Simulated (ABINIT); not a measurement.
# BaTe (Fm-3m): G0W0 in ABINIT against the plane-wave cutoff, part 2 of 2

Aim: move the plane-wave cutoff of a G0W0 run on BaTe (Fm-3m) over a wide range.

ABINIT 10.8.3; PBE and many-body steps on it, plane waves. Known limits of the many-body steps: not at the basis limit; exchange with frozen shells missing; no spin-orbit coupling; coarse k mesh.

So far. Step 5 (Empty states on the mesh, 2×2×2 mesh, 52 bands): On this mesh the gap is 1.541 eV. Step 6 (Screening, 2×2×2 mesh, 48 bands, screening to 106.1 eV): Local fields lower ε∞ by 17 %. On a Γ-centred mesh this coarse the value itself is usually too large, while a short band sum pulls it down.

The database entry behind the starting cell differs from later determinations by our own check (about 0.2 % short), so it need not match the best structure at ambient conditions.

### 8. Screening, 2×2×2 mesh, 48 bands, screening to 106.1 eV

This step: RPA screening on PBE, plane waves, norm-conserving pseudopotentials.

run.abi reads:

```
acell 3*1.0 Angstrom
rprim 
  -0.000000000000 3.493000000000 3.493000000000
  3.493000000000 -0.000000000000 3.493000000000
  3.493000000000 3.493000000000 -0.000000000000
ntypat 2
znucl 56 52
natom 2
typat 1 2
xred 
  0.000000000000 0.000000000000 0.000000000000
  0.500000000000 0.500000000000 0.500000000000
pp_dirpath "pseudos"
pseudos "Ba.upf, Te.upf"
ecut 27
ngkpt 2 2 2
nshiftk 1
shiftk 0 0 0
kptopt 1
chksymbreak 0
istwfk *1
occopt 1
irdwfk 1
optdriver 3
nband 48
ecuteps 3.9
inclvkb 2
awtr 1
symchi 1
indata_prefix "in"
outdata_prefix "out"
tmpdata_prefix "tmp"
```

Run with:

```bash
> OMP_NUM_THREADS=1 mpirun -n 4 abinit run.abi > log
```

Numbers of over 12 decimals in the logs are rounded to 6 here.

Log:

```text
.Version 10.8.3 of ABINIT. v10.8.2 released Aug 2026.

 Symmetries : space group Fm -3 m (#225); Bravais cF (face-center cubic)
[... echo of the input left out ...]
== DATASET  1 ==================================================================
-   mpi_nproc: 4, omp_nthreads: 1 (-1 if OMP is not activated)

--- !DatasetInfo
iteration_state: {dtset: 1, }
dimensions: {natom: 2, nkpt: 3, mband: 48, nsppol: 1, nspinor: 1, nspden: 1, mpw: 3892, }
cutoff_energies: {ecut:  27.0, pawecutdg:  -1.0, }
electrons: {nelect:   2.60000000E+01, charge:   0.00000000E+00, occopt:   1.00000000E+00, tsmear:   1.00000000E-02, }

 SCREENING: Calculation of the susceptibility and dielectric matrices

 Based on a program developped by R.W. Godby, V. Olevano, G. Onida, and L. Reining.
 Incorporated in ABINIT by V. Olevano, G.-M. Rignanese, and M. Torrent.
.Using double precision arithmetic ; gwpc =  8

[... cell and pseudopotentials left out ...]
--------------------------------------------------------------------------------

 ==== K-mesh for the wavefunctions ====
 Number of points in the irreducible wedge :     3
[... list of points left out ...]
 Together with 48 symmetry operations and time-reversal symmetry
 yields     8 points in the full Brillouin Zone.

 ==== Q-mesh for the screening function ====
 Number of points in the irreducible wedge :     3
[... list of points left out ...]
 Together with 48 symmetry operations and time-reversal symmetry
 yields     8 points in the full Brillouin Zone.

 setmesh: FFT mesh size selected  =    30x   30x   30
          total number of points  =        27000

 vcoul_init : cutoff-mode = AUXILIARY_FUNCTION
 q-points for optical limit:   1
     1)      0.000010    0.000020    0.000030

- screening: taking advantage of time-reversal symmetry
- Maximum band index for partially occupied states nbvw = 13
- Remaining bands to be divided among processors   nbcw = 35
- Number of bands treated by each node ~8

 Number of electrons calculated from density =   26.0000; Expected =   26.0000
 average of density, n =  0.045201
 r_s =    1.7415
 omega_plasma =   20.5084 [eV]

 calculating chi0 at frequencies [eV] :
  1    0.000000E+00    0.000000E+00
  2    0.000000E+00    2.050837E+01

--------------------------------------------------------------------------------
  q-point number  1        q = ( 0.000000, 0.000000, 0.000000) [r.l.u.]
--------------------------------------------------------------------------------
[... chi0 elements left out ...]
 For q-point:  0.000010 0.000020 0.000030
  dielectric constant =  11.8212
  dielectric constant without local fields =  14.2310

  Average fulfillment of the sum rule on Im[epsilon] for q-point    1 :     46.18  [%]
[... wings left out ...]
  q-point number  2        q = ( 0.500000, 0.000000, 0.000000) [r.l.u.]
--------------------------------------------------------------------------------
[... chi0 elements left out ...]
  Average fulfillment of the sum rule on Im[epsilon] for q-point    2 :     56.77  [%]

 [... 1 further q-points ...]
```

Wall time 5.3 s (4 MPI ranks of Arm Neoverse N1, shared host); peak memory 0.22 GiB; 21 s of CPU time.

This step gave:

```
ε∞ with local fields, on this mesh, along the program's q direction : 11.82
the same without local fields                                       : 14.23
plasma frequency                                                    : 20.51 eV
plane waves in the screening matrix                                 : 181
```

### 9. 27 Ha

The self-energy is evaluated for the states that the input lists, and the levels follow from it, in one-shot runs by the linearised quasiparticle equation.

This step: G0W0 on PBE, plane waves, norm-conserving pseudopotentials.

run.abi: that of step 8 with these lines changed.

```diff
@@ -23,8 +23,17 @@
 irdwfk 1
-optdriver 3
+optdriver 4
 nband 48
+gwcalctyp 0
+ecutsigx 27
+symsigma 1
+nkptgw 2
+kptgw 
+  0.0000000000 0.0000000000 0.0000000000
+  0.5000000000 0.5000000000 0.0000000000
+bdgw 
+  11 17
+  12 15
 ecuteps 3.9
-inclvkb 2
-awtr 1
-symchi 1
+irdscr 1
+ppmodel 1
 indata_prefix "in"
```

Log:

```text
.Version 10.8.3 of ABINIT. v10.8.2 released Aug 2026.

 Symmetries : space group Fm -3 m (#225); Bravais cF (face-center cubic)
[... echo of the input left out ...]
== DATASET  1 ==================================================================
-   mpi_nproc: 4, omp_nthreads: 1 (-1 if OMP is not activated)

--- !DatasetInfo
iteration_state: {dtset: 1, }
dimensions: {natom: 2, nkpt: 3, mband: 48, nsppol: 1, nspinor: 1, nspden: 1, mpw: 3892, }
cutoff_energies: {ecut:  27.0, pawecutdg:  -1.0, }
electrons: {nelect:   2.60000000E+01, charge:   0.00000000E+00, occopt:   1.00000000E+00, tsmear:   1.00000000E-02, }

 SIGMA: Calculation of the GW corrections

 Based on a program developped by R.W. Godby, V. Olevano, G. Onida, and L. Reining.
 Incorporated in ABINIT by V. Olevano, G.-M. Rignanese, and M. Torrent.
.Using double precision arithmetic ; gwpc =  8

[... cell and pseudopotentials left out ...]
--------------------------------------------------------------------------------

 ==== K-mesh for the wavefunctions ====
 Number of points in the irreducible wedge :     3
[... list of points left out ...]
 Together with 48 symmetry operations and time-reversal symmetry
 yields     8 points in the full Brillouin Zone.

 ==== Q-mesh for screening function ====
 Number of points in the irreducible wedge :     3
[... list of points left out ...]
 Together with 48 symmetry operations and time-reversal symmetry
 yields     8 points in the full Brillouin Zone.

 vcoul_init : cutoff-mode = AUXILIARY_FUNCTION
 q-points for optical limit:   1
     1)      0.000010    0.000020    0.000030
 setmesh: FFT mesh size selected  =    45x   45x   45
          total number of points  =        91125

 Number of electrons calculated from density =   26.0000; Expected =   26.0000
[...]
number of omega for Sigma on real axis              0
 max omega for Sigma on real axis  [eV]           0.00
 zcut for avoiding poles [eV]                     0.10

 EPSILON^-1 parameters (SCR file):
 dimension of the eps^-1 matrix on file            181
 dimension of the eps^-1 matrix used               181
 number of plane-waves for wavefunctions          3839
 number of bands                                    48
 number of q-points in IBZ                           3
 number of frequencies                               2
 number of real frequencies                          1
 number of imag frequencies                          1

 matrix elements of self-energy operator (all in [eV])

 Perturbative Calculation

--- !SelfEnergy_ee
iteration_state: {dtset: 1, }
kpoint     : [   0.000,    0.000,    0.000, ]
spin       : 1
KS_gap     :    2.951
QP_gap     :    3.964
Delta_QP_KS:    1.013
data: !SigmaeeData |
     Band     E0 <VxcDFT>   SigX SigC(E0)      Z dSigC/dE  Sig(E)    E-E0       E
       11   3.636 -11.654 -14.567   2.331   0.802  -0.246 -12.121  -0.467   3.169
       12   3.636 -11.654 -14.567   2.331   0.802  -0.246 -12.121  -0.467   3.169
       13   3.636 -11.654 -14.567   2.331   0.802  -0.246 -12.121  -0.467   3.169
[...]
--- !SelfEnergy_ee
iteration_state: {dtset: 1, }
kpoint     : [   0.500,    0.500,    0.000, ]
spin       : 1
KS_gap     :    1.917
QP_gap     :    2.990
Delta_QP_KS:    1.073
data: !SigmaeeData |
     Band     E0 <VxcDFT>   SigX SigC(E0)      Z dSigC/dE  Sig(E)    E-E0       E
[...]
14   5.180  -7.542  -3.640  -3.175   0.819  -0.221  -6.947   0.595   5.775
       15   8.117 -10.440  -5.552  -3.277   0.818  -0.223  -9.123   1.317   9.434

== END DATASET(S) ==============================================================
================================================================================

 -outvars: echo values of variables after computation  --------
           etotal      0.0000000000E+00
            nband          48
             nkpt           3
          spgroup         225
 [... the other variables as echoed above ...]

 Calculation completed.
```

It took 5.7 s on 4 MPI ranks; peak memory 0.22 GiB.

This step gave:

* G0W0 gap on the points computed: 2.606 eV
* starting gap on the mesh: 1.544 eV
* k of the valence top: 0, 0, 0
* k of the conduction bottom: 0.5, 0.5, 0
* Z at the valence top: 0.802
* Z at the conduction bottom: 0.819
* least direct G0W0 gap on the computed points: 2.99 eV

The gap on the mesh goes from 1.54 eV to 2.61 eV, a correction of +1.06 eV.

### 10. Screening, 2×2×2 mesh, 48 bands, screening to 106.1 eV

This step: RPA screening on PBE, plane waves, norm-conserving pseudopotentials.

run.abi: that of step 9 with these lines changed.

```diff
@@ -14,3 +14,3 @@
 pseudos "Ba.upf, Te.upf"
-ecut 27
+ecut 34
 ngkpt 2 2 2
@@ -23,17 +23,8 @@
 irdwfk 1
-optdriver 4
+optdriver 3
 nband 48
-gwcalctyp 0
-ecutsigx 27
-symsigma 1
-nkptgw 2
-kptgw 
-  0.0000000000 0.0000000000 0.0000000000
-  0.5000000000 0.5000000000 0.0000000000
-bdgw 
-  11 17
-  12 15
 ecuteps 3.9
-irdscr 1
-ppmodel 1
+inclvkb 2
+awtr 1
+symchi 1
 indata_prefix "in"
```

Log:

```text
.Version 10.8.3 of ABINIT. v10.8.2 released Aug 2026.

 Symmetries : space group Fm -3 m (#225); Bravais cF (face-center cubic)
[... echo of the input left out ...]
== DATASET  1 ==================================================================
-   mpi_nproc: 4, omp_nthreads: 1 (-1 if OMP is not activated)

--- !DatasetInfo
iteration_state: {dtset: 1, }
dimensions: {natom: 2, nkpt: 3, mband: 48, nsppol: 1, nspinor: 1, nspden: 1, mpw: 5577, }
cutoff_energies: {ecut:  34.0, pawecutdg:  -1.0, }
[...]
--------------------------------------------------------------------------------
[... chi0 elements left out ...]
 For q-point:  0.000010 0.000020 0.000030
  dielectric constant =  11.8444
  dielectric constant without local fields =  14.2632

  Average fulfillment of the sum rule on Im[epsilon] for q-point    1 :     46.19  [%]
[... wings left out ...]
  q-point number  2        q = ( 0.500000, 0.000000, 0.000000) [r.l.u.]
--------------------------------------------------------------------------------
[... chi0 elements left out ...]
  Average fulfillment of the sum rule on Im[epsilon] for q-point    2 :     56.76  [%]

 [... 1 further q-points ...]
```

It took 6.6 s on 4 MPI ranks; peak memory 0.6 GiB.

Numbers from this step:

```
ε∞ with local fields, on this mesh, along the program's q direction : 11.84
the same without local fields                                       : 14.26
plasma frequency                                                    : 20.51 eV
plane waves in the screening matrix                                 : 181
```

### 11. 34 Ha

This step: G0W0 on PBE, plane waves, norm-conserving pseudopotentials.

run.abi: that of step 10 with these lines changed.

```diff
@@ -23,8 +23,17 @@
 irdwfk 1
-optdriver 3
+optdriver 4
 nband 48
+gwcalctyp 0
+ecutsigx 34
+symsigma 1
+nkptgw 2
+kptgw 
+  0.0000000000 0.0000000000 0.0000000000
+  0.5000000000 0.5000000000 0.0000000000
+bdgw 
+  11 17
+  12 15
 ecuteps 3.9
-inclvkb 2
-awtr 1
-symchi 1
+irdscr 1
+ppmodel 1
 indata_prefix "in"
```

Log:

```text
.Version 10.8.3 of ABINIT. v10.8.2 released Aug 2026.

 Symmetries : space group Fm -3 m (#225); Bravais cF (face-center cubic)
[... echo of the input left out ...]
== DATASET  1 ==================================================================
-   mpi_nproc: 4, omp_nthreads: 1 (-1 if OMP is not activated)

--- !DatasetInfo
iteration_state: {dtset: 1, }
dimensions: {natom: 2, nkpt: 3, mband: 48, nsppol: 1, nspinor: 1, nspden: 1, mpw: 5577, }
cutoff_energies: {ecut:  34.0, pawecutdg:  -1.0, }
[...]
Band     E0 <VxcDFT>   SigX SigC(E0)      Z dSigC/dE  Sig(E)    E-E0       E
[...]
14   5.177  -7.544  -3.643  -3.175   0.819  -0.221  -6.949   0.594   5.771
       15   8.114 -10.441  -5.557  -3.274   0.818  -0.223  -9.124   1.318   9.431

== END DATASET(S) ==============================================================
================================================================================

 -outvars: echo values of variables after computation  --------
           etotal      0.0000000000E+00
            nband          48
             nkpt           3
          spgroup         225
 [... the other variables as echoed above ...]

 Calculation completed.
```

Run time: 6.5 s. Hardware: 4 MPI ranks; peak memory 0.68 GiB; 26 s of CPU time.

Numbers from this step:

```
G0W0 gap on the points computed              : 2.602 eV
starting gap on the mesh                     : 1.541 eV
k of the valence top                         : 0, 0, 0
k of the conduction bottom                   : 0.5, 0.5, 0
least direct G0W0 gap on the computed points : 2.984 eV
```

Against the run before, the gap moves by −0.004 eV.

### 12. Screening, 2×2×2 mesh, 48 bands, screening to 106.1 eV

This step: RPA screening on PBE, plane waves, norm-conserving pseudopotentials.

run.abi: that of step 11 with these lines changed.

```diff
@@ -14,3 +14,3 @@
 pseudos "Ba.upf, Te.upf"
-ecut 34
+ecut 42
 ngkpt 2 2 2
@@ -23,17 +23,8 @@
 irdwfk 1
-optdriver 4
+optdriver 3
 nband 48
-gwcalctyp 0
-ecutsigx 34
-symsigma 1
-nkptgw 2
-kptgw 
-  0.0000000000 0.0000000000 0.0000000000
-  0.5000000000 0.5000000000 0.0000000000
-bdgw 
-  11 17
-  12 15
 ecuteps 3.9
-irdscr 1
-ppmodel 1
+inclvkb 2
+awtr 1
+symchi 1
 indata_prefix "in"
```

Log:

```text
.Version 10.8.3 of ABINIT. v10.8.2 released Aug 2026.

 Symmetries : space group Fm -3 m (#225); Bravais cF (face-center cubic)
[... echo of the input left out ...]
== DATASET  1 ==================================================================
-   mpi_nproc: 4, omp_nthreads: 1 (-1 if OMP is not activated)

--- !DatasetInfo
iteration_state: {dtset: 1, }
dimensions: {natom: 2, nkpt: 3, mband: 48, nsppol: 1, nspinor: 1, nspden: 1, mpw: 7498, }
cutoff_energies: {ecut:  42.0, pawecutdg:  -1.0, }
[...]
--------------------------------------------------------------------------------
[... chi0 elements left out ...]
 For q-point:  0.000010 0.000020 0.000030
  dielectric constant =  11.8445
  dielectric constant without local fields =  14.2632

  Average fulfillment of the sum rule on Im[epsilon] for q-point    1 :     46.18  [%]
[... wings left out ...]
  q-point number  2        q = ( 0.500000, 0.000000, 0.000000) [r.l.u.]
--------------------------------------------------------------------------------
[... chi0 elements left out ...]
  Average fulfillment of the sum rule on Im[epsilon] for q-point    2 :     56.76  [%]

 [... 1 further q-points ...]
```

Elapsed: 7.2 s, on 4 MPI ranks; peak memory 0.64 GiB.

This step gave:

```yaml
eps_infinity_with_local_fields_on_this_mesh_along_the_program_s_q_direction: 11.84
the_same_without_local_fields: 14.26
plasma_frequency: 20.51 eV
plane_waves_in_the_screening_matrix: 181
```

### 13. 42 Ha

This step: G0W0 on PBE, plane waves, norm-conserving pseudopotentials.

run.abi: that of step 12 with these lines changed.

```diff
@@ -23,8 +23,17 @@
 irdwfk 1
-optdriver 3
+optdriver 4
 nband 48
+gwcalctyp 0
+ecutsigx 42
+symsigma 1
+nkptgw 2
+kptgw 
+  0.0000000000 0.0000000000 0.0000000000
+  0.5000000000 0.5000000000 0.0000000000
+bdgw 
+  11 17
+  12 15
 ecuteps 3.9
-inclvkb 2
-awtr 1
-symchi 1
+irdscr 1
+ppmodel 1
 indata_prefix "in"
```

Log:

```text
.Version 10.8.3 of ABINIT. v10.8.2 released Aug 2026.

 Symmetries : space group Fm -3 m (#225); Bravais cF (face-center cubic)
[... echo of the input left out ...]
== DATASET  1 ==================================================================
-   mpi_nproc: 4, omp_nthreads: 1 (-1 if OMP is not activated)

--- !DatasetInfo
iteration_state: {dtset: 1, }
dimensions: {natom: 2, nkpt: 3, mband: 48, nsppol: 1, nspinor: 1, nspden: 1, mpw: 7498, }
cutoff_energies: {ecut:  42.0, pawecutdg:  -1.0, }
[...]
Band     E0 <VxcDFT>   SigX SigC(E0)      Z dSigC/dE  Sig(E)    E-E0       E
[...]
14   5.177  -7.544  -3.644  -3.175   0.819  -0.221  -6.950   0.594   5.770
       15   8.113 -10.441  -5.558  -3.276   0.818  -0.223  -9.127   1.314   9.428

== END DATASET(S) ==============================================================
================================================================================

 -outvars: echo values of variables after computation  --------
           etotal      0.0000000000E+00
            nband          48
             nkpt           3
          spgroup         225
 [... the other variables as echoed above ...]

 Calculation completed.
```

The job ended after 7.1 s (4 MPI ranks; peak memory 0.72 GiB).

Numbers from this step:

```
G0W0 gap on the points computed              : 2.601 eV
starting gap on the mesh                     : 1.541 eV
k of the valence top                         : 0, 0, 0
k of the conduction bottom                   : 0.5, 0.5, 0
least direct G0W0 gap on the computed points : 2.983 eV
```

Against the run before, the gap moves by −0.001 eV.

### 14. Side by side

Times are wall times on 4 MPI ranks of Arm Neoverse N1, shared host, good to a factor of about two. A run's time includes the screening step that it read.

| run | mesh | bands | screening cutoff (eV) | DFT gap (eV) | gap on the mesh (eV) | direct (eV) | ε∞ used | time |
| --- | --- | --- | --- | --- | --- | --- | --- | --- |
| 20 Ha | 2×2×2 | 48 | 106.1 | 1.584 | 2.681 | 3.059 | 11.53 | 10 s |
| 27 Ha | 2×2×2 | 48 | 106.1 | 1.544 | 2.606 | 2.990 | 11.82 | 11 s |
| 34 Ha | 2×2×2 | 48 | 106.1 | 1.541 | 2.602 | 2.984 | 11.84 | 13 s |
| 42 Ha | 2×2×2 | 48 | 106.1 | 1.541 | 2.601 | 2.983 | 11.84 | 14 s |

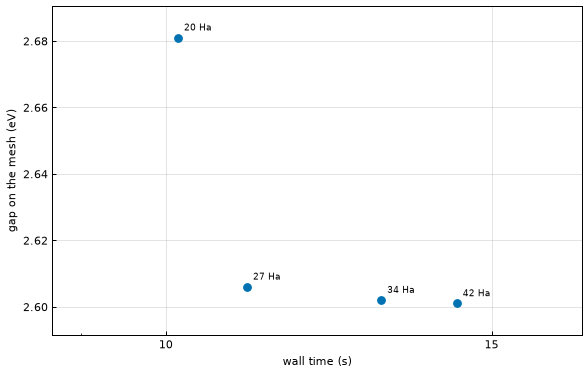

Result against wall time.

### 15. Summary of results

| Property | Result |
| --- | --- |
| 20 Ha | 2.681 eV |
| 27 Ha | 2.606 eV |
| 34 Ha | 2.602 eV |
| 42 Ha | 2.601 eV |
| known limits | not at the basis limit; exchange with frozen shells missing; no spin-orbit coupling; coarse k mesh |

**Reading.** The setting moved: plane-wave cutoff. From 20 Ha to 42 Ha the gap moves by −0.08 eV. It holds to 0.03 eV from 27 Ha on. Bands and screening cutoff are coupled, so a series along one setting does not show full convergence. Bands and cutoff are finite, so the gap is not at the basis limit. The miss can reach some tenths of an eV and take either sign; the mesh is an error of its own. In the G0W0 runs levels were corrected at 2 k points alone, so a gap called «on the mesh» is the least over those, and an edge elsewhere would be missed. The 2×2×2 mesh is coarse for this cell, which bears on the long-range parts of exchange and screening. The norm-conserving file of at least one element keeps a d shell over frozen s and p shells of the same row. Exchange with those shells is missing from the self-energy, an error of 0.3 to 0.9 eV in cases checked, whose sign depends on which edge lies on those atoms. The many-body steps are scalar-relativistic: spin-orbit coupling is not in them.

[Paths, hosts, dates, memory and timing lines, banners, echoed tables and standing remarks are left out of the program output.]

[Logs are printed without paths, hosts, clocks, repeated set-up lines and the standing remarks that a program may print on its own settings, such as how far it seeks lower states.]

[Runs of the session that timed out or met a known fault of the program may be left out.]

[Hosts, paths, dates, database ids (printed as entryN), source tags and the programs' standing remarks are cut or masked in the printed files.]

[G0W0 gaps are taken among the corrected bands and points alone; a level outside them can change the order at an edge.]

[Where the unnamed code stands beside ABINIT at settings called matched, ABINIT's density can come from a denser mesh and the files from another edition; pairs whose starting gaps differed by over 0.03 eV were left out, so agreement reads better than it is.]
